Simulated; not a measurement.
# Which axis? Three views of Ca₂Sn

Ca₂Sn in the orthorhombic space group Pnma; a = 7.063 Å, b = 5.310 Å and c = 9.283 Å. Cell and atoms were relaxed with PBE with D3(BJ) dispersion.

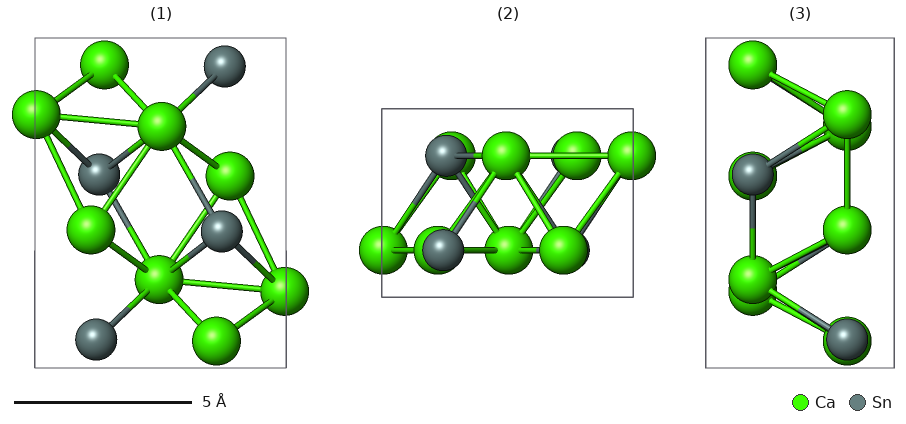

## Read from the plot

1. Panel (1) looks down which axis?
2. Panel (2) looks down which axis?
3. Panel (3) looks down which axis?

## Answers

1. Down b: its outline is spanned by a and c (7.06 by 9.28 Å), which the scale bar confirms.
2. Down c: its outline is spanned by a and b (7.06 by 5.31 Å), which the scale bar confirms.
3. Down a: its outline is spanned by b and c (5.31 by 9.28 Å), which the scale bar confirms.

Whether Ca₂Sn takes this structure at room conditions isn't tested here.

Measured cost: 3.7 min on 4 threads of Arm Neoverse V2, shared host (cell relaxation, PBE+D3(BJ), Ca2Sn, 12 atoms, k-mesh 4×6×4, cutoff 420 eV).
